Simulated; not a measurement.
# The hydrogen interstitial H_i (bond centre, by O) in LaOF (P4/nmm) at charge +1

Aim: the structure, spin and electronic states of H_i (bond centre, by O) in LaOF (P4/nmm) with charge +1. The model is a cell of 96 host atoms with 1 H put in.

Calculated with an electronic-structure code; plane-wave PAW DFT, LDA; relaxation and single points of a defect supercell at fixed charge in a uniform background.

### Step 1. The starting structure

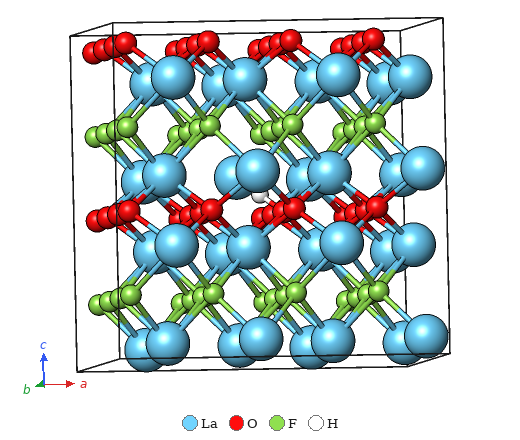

The cell as given, slightly off an axis (lanthanum blue, oxygen red, fluorine green, hydrogen white). Bonds to atoms that aren't drawn are left out.

The cell holds 97 atoms: 32 La, 32 O, 32 F and 1 H. Its edges and angles: a = 11.317 Å, b = 11.317 Å, c = 11.424 Å, α = 90.0°, β = 90.0°, γ = 90.0°. It derives from LaOF (space group P4/nmm). Nearest the centre at fractional (0.438, 0.562, 0.304): H97 at 0.00 Å, O77 at 1.17 Å, La26 at 1.18 Å, O32 at 2.32 Å, O79 at 2.32 Å, F95 at 2.45 Å, La4 at 2.91 Å, La75 at 2.91 Å. The cell carries charge +1.

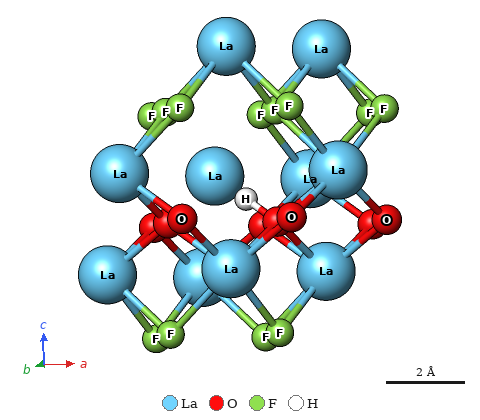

The atoms within 5 Å of the centre. Bonds to atoms that aren't drawn are left out.

Known beforehand: the electronic dielectric constant, (3.78, 3.78, 3.33), and the static one, (17.99, 17.99, 12.96), computed on the host (DFPT, PBEsol, on the r2SCAN cell), and a cell off the functional's own equilibrium shifts the ionic part.

The cell's shortest repeat is 11.3 Å.

### Step 2. Geometry, LDA

Random displacements of about 0.08 Å break the site symmetry at the start, so that the relaxation can reach a distorted minimum if there is one. Forces are taken at the zone centre alone. The cell holds 1 electron fewer than the neutral one, with a uniform background that keeps it neutral on the whole.

File qp1.relax_smeared/input.yaml:

```yaml
crystal:
  lattice:
    - [4.00119479, 4.00119479, 0.0]
    - [-4.00119479, 4.00119479, 0.0]
    - [0.0, 0.0, 5.71217699]
  atoms:
    - { symbol: La, position: [0.25, 0.75, 0.71800177] }
    - { symbol: La, position: [0.75, 0.25, 0.71800177] }
    - { symbol: La, position: [0.25, 0.25, 0.28199823] }
    - { symbol: La, position: [0.75, 0.75, 0.28199823] }
    - { symbol: O, position: [0.0, 0.0, 0.5] }
    - { symbol: O, position: [0.5, 0.5, 0.5] }
    - { symbol: O, position: [0.0, 0.5, 0.5] }
    - { symbol: O, position: [0.5, 0.0, 0.5] }
    - { symbol: F, position: [0.0, 0.5, 0.0] }
    - { symbol: F, position: [0.5, 0.0, 0.0] }
    - { symbol: F, position: [0.0, 0.0, 0.0] }
    - { symbol: F, position: [0.5, 0.5, 0.0] }
  supercell: [2, 2, 2]
  defects:
    - { interstitial: { symbol: H, position: [0.4375, 0.5625, 0.303926] } }
total_charge: 1
basis:
  ecutwfc: 420
  xc_grid: 2
hamiltonian:
  xc: lda
kpoints:
  mp_grid: { grid: [1, 1, 1] }
scf:
  occupations: { method: fermi_dirac, width: 0.01 }
  max_iter: 80
output:
  forces: true
  charged_corrections:
    epsilon: [3.78, 3.78, 3.33]
    static_epsilon: [17.99, 17.99, 12.96]
relax:
  f_tol: 0.01
  max_steps: 80
  random_displacement: { amplitude: 0.08, seed: 7 }
checkpoint:
  write: "../qp1.relax_smeared.run"
  compress: false
  write_wavefunctions: true
  write_every: 100000
```

Launch:

```sh
dft run input.yaml --threads 4 --pin off --max-ram 7536MiB --backend cpu --events-out ev --progress --plain --runs-dir out
```

Numbers of over 12 decimals in the logs are rounded to 6 here.

Output:

```text
[... repeated set-up lines and file paths are left out, and long positions are rounded to six places ...]
Engine: dft, x86_64-unknown-linux-gnu
Pseudopotentials: kind: paw
Pseudopotential: La, paw, valence charge 11, recommended cutoff 420 eV (normal), La.paw
Pseudopotential: O, paw, valence charge 6, recommended cutoff 420 eV (normal), O.paw
Pseudopotential: F, paw, valence charge 7, recommended cutoff 420 eV (normal), F.paw
Pseudopotential: H, paw, valence charge 1, recommended cutoff 420 eV (normal), H.paw
Functional definition: SPW92
  exchange = slater_x
  correlation = pw_c
Crystal: 97 atoms, lattice volume = 1463.191 Å³
Basis set: ecut = 420 eV, 28555 PW (Γ), exchange–correlation on 160×160×160 points (8 copies of the dense FFT grid, shifted against one another)
Bands: 481, of which v1, the nominal top of the filled ones, is band 384 counted from 1 (383 counted from 0)
Symmetry: 1 space group operations
k-points: 1
Non-local potential: La, projectors of the file, l = 0: 3, l = 1: 2, l = 2: 2, l = 3: 3
Non-local potential: O, projectors of the file, l = 0: 2, l = 1: 2, l = 2: 1
Non-local potential: F, projectors of the file, l = 0: 2, l = 1: 2, l = 2: 1
Non-local potential: H, projectors of the file, l = 0: 2, l = 1: 1
PAW form: soft (Blöchl's): semilocal exchange-correlation on the pseudo side does not see the compensation charge
PAW frozen core: La, regenerated for the run's functional, and the local potential with it (the file was generated under x = pbe(κ = 0.804, μ = 0.219515), c = pbe(β = 0.066725))
PAW frozen core: O, regenerated for the run's functional, and the local potential with it (the file was generated under x = pbe(κ = 0.804, μ = 0.219515), c = pbe(β = 0.066725))
PAW frozen core: F, regenerated for the run's functional, and the local potential with it (the file was generated under x = pbe(κ = 0.804, μ = 0.219515), c = pbe(β = 0.066725))
PAW one-centre angular grid: La, 590 points (default); XC on 64 Gauss nodes
PAW one-centre angular grid: O, 110 points (default); XC on 64 Gauss nodes
PAW one-centre angular grid: F, 110 points (default); XC on 64 Gauss nodes
PAW one-centre angular grid: H, 110 points (default); XC on 64 Gauss nodes
Initial density: superposition of atomic densities (neutral atoms scaled as one to the charged cell's electrons: chi_scale 0, normalization atom), corrected by the library's trained network
Initial wavefunctions: pseudopotential atomic-orbital guess
Functional: x = slater, c = lda
SCF iter   1: F=—  HF=-237826.017187 eV  |F-HF|=—  |Δ(HF+E_count)|=         —  Δρ=1.73e-2  dr2=5.17e0  ethr=1.77e-3  ⟨swp⟩=6.0  Hψ=1965  notcnv=0  defer=78
preconditioner: auto → Resta (q_TF=auto, 2.450 Å⁻¹)  ε∞=4.8  [insulator: Δε(μ)=2.210 eV  Ē_g=13.140 eV  σ=0.010 eV  W_gap=1.00  n_scr=364 (ndim 8)  ℏωp=25.8 eV  f_vac=0.069  D(μ)=0.00/eV (n_scr^D=0)  ε∞_Penn≈4.8]
SCF iter   2: F=—  HF=-237824.966321 eV  |F-HF|=—  |Δ(HF+E_count)|=    1.05e0  Δρ=7.28e-3  dr2=7.42e-1  ethr=6.73e-4  ⟨swp⟩=4.0  Hψ=914  notcnv=0  defer=93
SCF iter   3: F=—  HF=-237824.809089 eV  |F-HF|=—  |Δ(HF+E_count)|=   1.57e-1  Δρ=2.71e-3  dr2=2.62e-1  ethr=9.67e-5  ⟨swp⟩=5.0  Hψ=721  notcnv=0  defer=93
SCF iter   4: F=—  HF=-237824.743871 eV  |F-HF|=—  |Δ(HF+E_count)|=   6.52e-2  Δρ=2.08e-3  dr2=7.22e-2  ethr=3.41e-5  ⟨swp⟩=4.0  Hψ=783  notcnv=0  defer=93
SCF iter   5: F=—  HF=-237824.723082 eV  |F-HF|=—  |Δ(HF+E_count)|=   2.08e-2  Δρ=3.95e-4  dr2=6.04e-3  ethr=9.40e-6  ⟨swp⟩=4.0  Hψ=949  notcnv=0  defer=93
SCF iter   6: F=—  HF=-237824.721585 eV  |F-HF|=—  |Δ(HF+E_count)|=   1.50e-3  Δρ=2.02e-4  dr2=7.98e-4  ethr=7.87e-7  ⟨swp⟩=3.0  Hψ=780  notcnv=0  defer=93
SCF iter   7: F=—  HF=-237824.719824 eV  |F-HF|=—  |Δ(HF+E_count)|=   1.76e-3  Δρ=1.17e-4  dr2=1.80e-4  ethr=1.04e-7  ⟨swp⟩=2.0  Hψ=712  notcnv=0  defer=93
SCF iter   8: F=—  HF=-237824.719806 eV  |F-HF|=—  |Δ(HF+E_count)|=   1.79e-5  Δρ=2.76e-5  dr2=1.31e-5  ethr=2.34e-8  ⟨swp⟩=2.0  Hψ=776  notcnv=0  defer=93
SCF iter   9: F=-237824.719808 eV  HF=-237824.719808 eV  |F-HF|=2.09e-8  |Δ(HF+E_count)|=   1.82e-6  Δρ=1.05e-5  dr2=1.68e-6  ethr=3.26e-10  ⟨swp⟩=5.0  Hψ=1627  notcnv=0
SCF 1 converged in 9 iterations: F = -237824.719808 eV  dr2 = 1.68e-6
  greatest PAW one-centre occupation: 0.974 electrons in one spin orbital (limit 2), on the La atom at site 72 (counted from 0), in its partial waves of l = 0
relax step   1: F+E_penalty+E_count = -237824.71980787 eV  Δ(F+E_penalty+E_count) = +0.000e0 eV  max|allowed force component| = 2.936e1 eV/Å  Δτ_max = 0.0000 Å  (9 SCF iters, dr2 threshold 2.50e-6 eV, accepted)
[... the SCF cycles and remarks between the steps are left out from here to the last step ...]
relax step   2: F+E_penalty+E_count = -237832.84229163 eV  Δ(F+E_penalty+E_count) = -8.122e0 eV  max|allowed force component| = 1.003e1 eV/Å  Δτ_max = 0.1932 Å  (6 SCF iters, dr2 threshold 1.00e-4 eV, accepted)
relax step   3: F+E_penalty+E_count = -237835.67043386 eV  Δ(F+E_penalty+E_count) = -2.828e0 eV  max|allowed force component| = 3.203e0 eV/Å  Δτ_max = 0.1948 Å  (7 SCF iters, dr2 threshold 1.00e-4 eV, accepted)
relax step   4: F+E_penalty+E_count = -237836.39768601 eV  Δ(F+E_penalty+E_count) = -7.273e-1 eV  max|allowed force component| = 1.410e0 eV/Å  Δτ_max = 0.1601 Å  (6 SCF iters, dr2 threshold 1.00e-4 eV, accepted)
relax step   5: F+E_penalty+E_count = -237836.61277333 eV  Δ(F+E_penalty+E_count) = -2.151e-1 eV  max|allowed force component| = 4.502e-1 eV/Å  Δτ_max = 0.2000 Å  (6 SCF iters, dr2 threshold 1.00e-4 eV, accepted)
relax step   6: F+E_penalty+E_count = -237836.73973865 eV  Δ(F+E_penalty+E_count) = -1.270e-1 eV  max|allowed force component| = 9.203e-1 eV/Å  Δτ_max = 0.2000 Å  (6 SCF iters, dr2 threshold 2.06e-5 eV, accepted)
relax step   7: F+E_penalty+E_count = -237836.84570940 eV  Δ(F+E_penalty+E_count) = -1.060e-1 eV  max|allowed force component| = 1.281e0 eV/Å  Δτ_max = 0.1953 Å  (5 SCF iters, dr2 threshold 8.63e-5 eV, accepted)
relax step   8: F+E_penalty+E_count = -237837.03732750 eV  Δ(F+E_penalty+E_count) = -1.916e-1 eV  max|allowed force component| = 7.747e-1 eV/Å  Δτ_max = 0.2000 Å  (6 SCF iters, dr2 threshold 1.00e-4 eV, accepted)
relax step   9: F+E_penalty+E_count = -237837.09830275 eV  Δ(F+E_penalty+E_count) = -6.098e-2 eV  max|allowed force component| = 5.642e-1 eV/Å  Δτ_max = 0.1311 Å  (6 SCF iters, dr2 threshold 1.00e-4 eV, accepted)
relax step  10: F+E_penalty+E_count = -237837.08445190 eV  Δ(F+E_penalty+E_count) = +1.385e-2 eV  max|allowed force component| = 1.074e0 eV/Å  Δτ_max = 0.1575 Å  (5 SCF iters, dr2 threshold 1.00e-4 eV, rejected (line search))
relax step  11: F+E_penalty+E_count = -237837.12869869 eV  Δ(F+E_penalty+E_count) = -3.040e-2 eV  max|allowed force component| = 3.111e-1 eV/Å  Δτ_max = 0.0764 Å  (8 SCF iters, accepted)
relax step  12: F+E_penalty+E_count = -237837.14566783 eV  Δ(F+E_penalty+E_count) = -1.697e-2 eV  max|allowed force component| = 2.197e-1 eV/Å  Δτ_max = 0.1000 Å  (5 SCF iters, dr2 threshold 2.94e-5 eV, accepted)
relax step  13: F+E_penalty+E_count = -237837.17235205 eV  Δ(F+E_penalty+E_count) = -2.668e-2 eV  max|allowed force component| = 1.416e-1 eV/Å  Δτ_max = 0.1430 Å  (6 SCF iters, dr2 threshold 1.47e-5 eV, accepted)
relax step  14: F+E_penalty+E_count = -237837.19579887 eV  Δ(F+E_penalty+E_count) = -2.345e-2 eV  max|allowed force component| = 1.560e-1 eV/Å  Δτ_max = 0.1952 Å  (6 SCF iters, dr2 threshold 8.32e-6 eV, accepted)
relax step  15: F+E_penalty+E_count = -237837.20501140 eV  Δ(F+E_penalty+E_count) = -9.213e-3 eV  max|allowed force component| = 2.471e-2 eV/Å  Δτ_max = 0.0679 Å  (5 SCF iters, dr2 threshold 1.01e-5 eV, accepted)
relax step  16: F+E_penalty+E_count = -237837.20540913 eV  Δ(F+E_penalty+E_count) = -3.977e-4 eV  max|allowed force component| = 1.230e-2 eV/Å  Δτ_max = 0.0123 Å  (7 SCF iters, accepted)
SCF iter   1: F=—  HF=-237837.207144 eV  |F-HF|=—  |Δ(HF+E_count)|=         —  Δρ=8.97e-5  dr2=7.24e-5  ethr=7.64e-8  ⟨swp⟩=5.0  Hψ=1301  notcnv=0  defer=89
SCF iter   2: F=—  HF=-237837.205474 eV  |F-HF|=—  |Δ(HF+E_count)|=   1.67e-3  Δρ=4.39e-5  dr2=1.71e-5  ethr=9.43e-9  ⟨swp⟩=2.0  Hψ=873  notcnv=0  defer=89
SCF iter   3: F=—  HF=-237837.205470 eV  |F-HF|=—  |Δ(HF+E_count)|=   4.23e-6  Δρ=2.31e-5  dr2=6.59e-6  ethr=2.23e-9  ⟨swp⟩=2.0  Hψ=736  notcnv=0  defer=89
SCF iter   4: F=—  HF=-237837.205468 eV  |F-HF|=—  |Δ(HF+E_count)|=   1.44e-6  Δρ=4.36e-6  dr2=2.47e-7  ethr=8.58e-10  ⟨swp⟩=2.0  Hψ=710  notcnv=0  defer=89
SCF iter   5: F=-237837.205468 eV  HF=-237837.205468 eV  |F-HF|=1.76e-8  |Δ(HF+E_count)|=   5.27e-8  Δρ=1.35e-6  dr2=2.65e-8  ethr=1.30e-11  ⟨swp⟩=4.0  Hψ=1573  notcnv=0
SCF 17 converged in 5 iterations: F = -237837.205468 eV  dr2 = 2.65e-8
relax step  17: F+E_penalty+E_count = -237837.20546822 eV  Δ(F+E_penalty+E_count) = -5.909e-5 eV  max|allowed force component| = 1.944e-3 eV/Å  Δτ_max = 0.0028 Å  (5 SCF iters, accepted)
NSCF: frozen V_eff on 1 k-points
the band table was solved once a step of the walk had ended and its energy, with any forces and stress, was formed, with the checks that follow a solve (2402 applications of the Hamiltonian). They found nothing against the state; [...]
SCF converged after 5 iterations
Free energy (F): -237837.205468 eV
Harris-Foulkes:  -237837.205468 eV  (|F-HF|=1.76e-8)
Internal energy: -237837.205468 eV  (E = F + TS)
E sigma→0 (E₀):  -237837.205468 eV
Fermi energy:    10.750281 eV
--- Per-component energies (eV) ---
  E_band       = -1195.726420
  E_kinetic    = 18398.748797
  E_local      = -38297.460044  (includes V_loc(G=0)·N_el)
  E_nonlocal   = 7227.626349
  E_hartree    = 13996.515655
  E_xc         = -9308.139933
  E_vxc        = -11015.820778  (∫ρ·V_xc dr)
  E_paw        = -178539.367797  (= ΣΔE_a)
  E_vpaw       = -5501.989864  (= ΣTr[D̂ρ^β])
  E_aug_tail   = 0.142446  (compensation charges beyond the density's cutoff)
  E_ewald      = -51332.323406
  E_core_change = 17.052465  (= ΣΔE_core)
  E_smearing   = -0.000000  (= −TS)
  E_closure    = 0.000000  (closes the sum)
  E_deformation_potential = 19.338451  (in the stress; not in F)
  Σ components = -237837.205468   (vs F -237837.205468, Δ=0.00e0)
--- Forces (eV/Å), atoms counted from 1 ---
  atom   1  La    -0.00024310    -0.00110409     0.00074830
  atom   2  La     0.00019779    -0.00109466     0.00040030
  [... 1 atom left out ...]
  atom   4  La    -0.00047179    -0.00090366    -0.00045014
  [... 21 atoms left out ...]
  atom  26  La     0.00072910     0.00142439    -0.00156933
  [... 3 atoms left out ...]
  atom  30  O      0.00045698    -0.00001125     0.00015533
  [... 1 atom left out ...]
  atom  32  O      0.00056492     0.00009301    -0.00033539
  [... 16 atoms left out ...]
  atom  49  La     0.00133100     0.00053262     0.00100989
  [... 25 atoms left out ...]
  atom  75  La    -0.00097577     0.00004531     0.00020306
  [... 1 atom left out ...]
  atom  77  O      0.00115864    -0.00194402    -0.00001026
  [... 1 atom left out ...]
  atom  79  O      0.00006577    -0.00018460     0.00000059
  [... 15 atoms left out ...]
  atom  95  F      0.00009375    -0.00018287    -0.00011753
  [... 1 atom left out ...]
  atom  97  H     -0.00092357     0.00067559    -0.00012472
  max |Σ_I F_I| component: 3.74e-5 eV/Å
--- Charged-cell corrections in eV (Makov–Payne, q = +1.000 e, ε = [17.990, 17.990, 12.960]) ---
  F (periodic)     = -237837.205468  (uncorrected; the corrections below are reported, never added to it)
  E_corr1          = +0.110415  (monopole, q²α_M/2ε̄L, of the cell on which ε is isotropic)
  F Makov-Payne    = -237837.095053  (F + E_corr1; no measured alignment; for a localised charge, not one spread in a band: unchecked)
  no potential alignment in this run, which stands beside a crystal: run the host's input off dft write-host-input, and read the two finished runs by dft place-levels (neither reads a slab, a wire or a sheet, whose cell leaves a vacuum)
--- Band table (eV) ---
  k-point 0: bands = ["-21.2400", "-21.1925", "-21.0789", "-21.0226", [... 473 left out ...] "14.0305", "14.0337", "14.0362", "14.0373"]
--- Relaxed structure (17 steps of the walk, 16 accepted, 0 SCFs on fresh bases) ---
  F+E_penalty+E_count = -237837.20546822 eV   max|allowed force component| = 1.944e-3 eV/Å
  atoms:
    - { symbol: La, position: [0.122606, 0.371777, 0.360550] }
    - { symbol: La, position: [0.374896, 0.123602, 0.359602] }
    [... 1 atom left out ...]
    - { symbol: La, position: [0.371536, 0.373764, 0.140665] }
    [... 21 atoms left out ...]
    - { symbol: La, position: [0.356432, 0.627128, 0.375052] }
    [... 3 atoms left out ...]
    - { symbol: O, position: [0.248175, 0.749406, 0.255883] }
    [... 1 atom left out ...]
    - { symbol: O, position: [0.249829, 0.499556, 0.255180] }
    [... 16 atoms left out ...]
    - { symbol: La, position: [0.627617, 0.373764, 0.360403] }
    [... 25 atoms left out ...]
    - { symbol: La, position: [0.642707, 0.627123, 0.126025] }
    [... 1 atom left out ...]
    - { symbol: O, position: [0.499585, 0.508651, 0.250545] }
    [... 1 atom left out ...]
    - { symbol: O, position: [0.499576, 0.730956, 0.250540] }
    [... 15 atoms left out ...]
    - { symbol: F, position: [0.495493, 0.499412, 0.498640] }
    [... 1 atom left out ...]
    - { symbol: H, position: [0.499589, 0.601024, 0.250558] }
```

Run time: 2.9 min. Hardware: 4 threads of Intel Xeon Platinum 8488C (Sapphire Rapids), shared host; peak memory 2.4 GiB.

Relaxation path:

| step | energy less that of the first step (eV) | largest force component (eV/Å) |
| --- | --- | --- |
| 1 | 0.0000 | 29.3559 |
| 2 | -8.1225 | 10.0275 |
| 3 | -10.9506 | 3.2027 |
| 4 | -11.6779 | 1.4104 |
| 5 | -11.8930 | 0.4502 |
| 6 | -12.0199 | 0.9203 |
| 7 | -12.1259 | 1.2807 |
| 8 | -12.3175 | 0.7747 |
| 9 | -12.3785 | 0.5642 |
| 10 | -12.3646 | 1.0743 |
| 11 | -12.4089 | 0.3111 |
| 12 | -12.4259 | 0.2197 |
| 13 | -12.4525 | 0.1416 |
| 14 | -12.4760 | 0.1560 |
| 15 | -12.4852 | 0.0247 |
| 16 | -12.4856 | 0.0123 |
| 17 | -12.4857 | 0.0019 |

Relaxation step 10 was tried and not accepted.

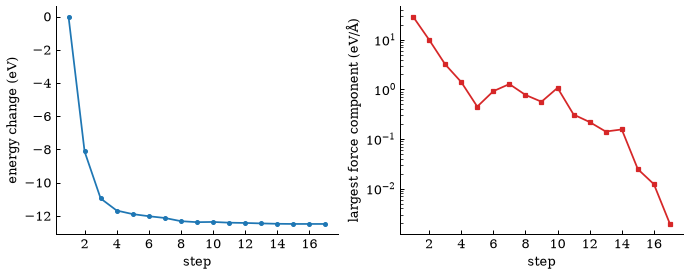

Energy and largest force along the relaxation.

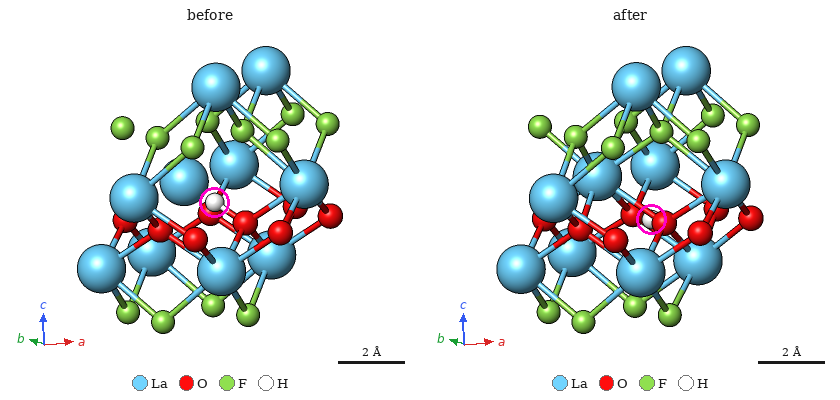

Before and after: the atoms that start within 5 Å of the centre. H97, which moves most, is ringed if it is among them. Bonds to atoms that aren't drawn are left out.

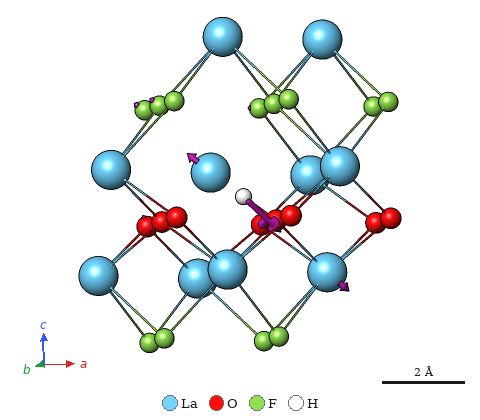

Displacements in the relaxation from the typed sites near the centre, exaggerated, the mean shift taken out; the longest in the cell stands for 1.03 Å. Bonds to atoms that aren't drawn are left out.

The atoms that moved most (Å, from the sites as typed, ahead of the random displacement, the mean shift of all atoms taken out):

| atom | dx | dy | dz | length |
| --- | --- | --- | --- | --- |
| H97 | 0.182 | 0.808 | -0.609 | 1.029 |
| La26 | -0.172 | -0.128 | 0.184 | 0.283 |
| La75 | 0.118 | 0.162 | -0.171 | 0.263 |
| O79 | 0.142 | -0.153 | 0.006 | 0.209 |
| O77 | -0.079 | 0.069 | 0.006 | 0.105 |
| F48 | -0.074 | -0.033 | 0.055 | 0.098 |
| F46 | -0.037 | -0.062 | 0.051 | 0.088 |
| F84 | 0.023 | 0.063 | -0.042 | 0.079 |

The largest force component ends at 0.0019 eV/Å, within the tolerance of 0.01 eV/Å. The energy fell by 12.49 eV, counted from the randomly displaced start.

Neighbours of H97 at the end:

| atom | distance (Å) |
| --- | --- |
| O77 | 1.045 |
| O79 | 1.470 |
| La75 | 2.176 |
| La26 | 2.176 |
| O80 | 3.051 |
| O32 | 3.051 |
| F95 | 3.059 |
| F83 | 3.059 |

(Continued in part 2 of 2.)

[Logs are printed without paths, hosts, clocks, repeated set-up lines and the standing remarks that a program may print on its own settings, such as how far it seeks lower states.]

[Hosts, paths, dates, database ids (printed as entryN), source tags and the programs' standing remarks are cut or masked in the printed files.]

[A defect's name tells the site on which it was built; relaxed atoms can leave that site.]

[For some hosts the program warned that the k-mesh of the response run may be too coarse for force constants and the static dielectric constant; such warnings are not shown here.]
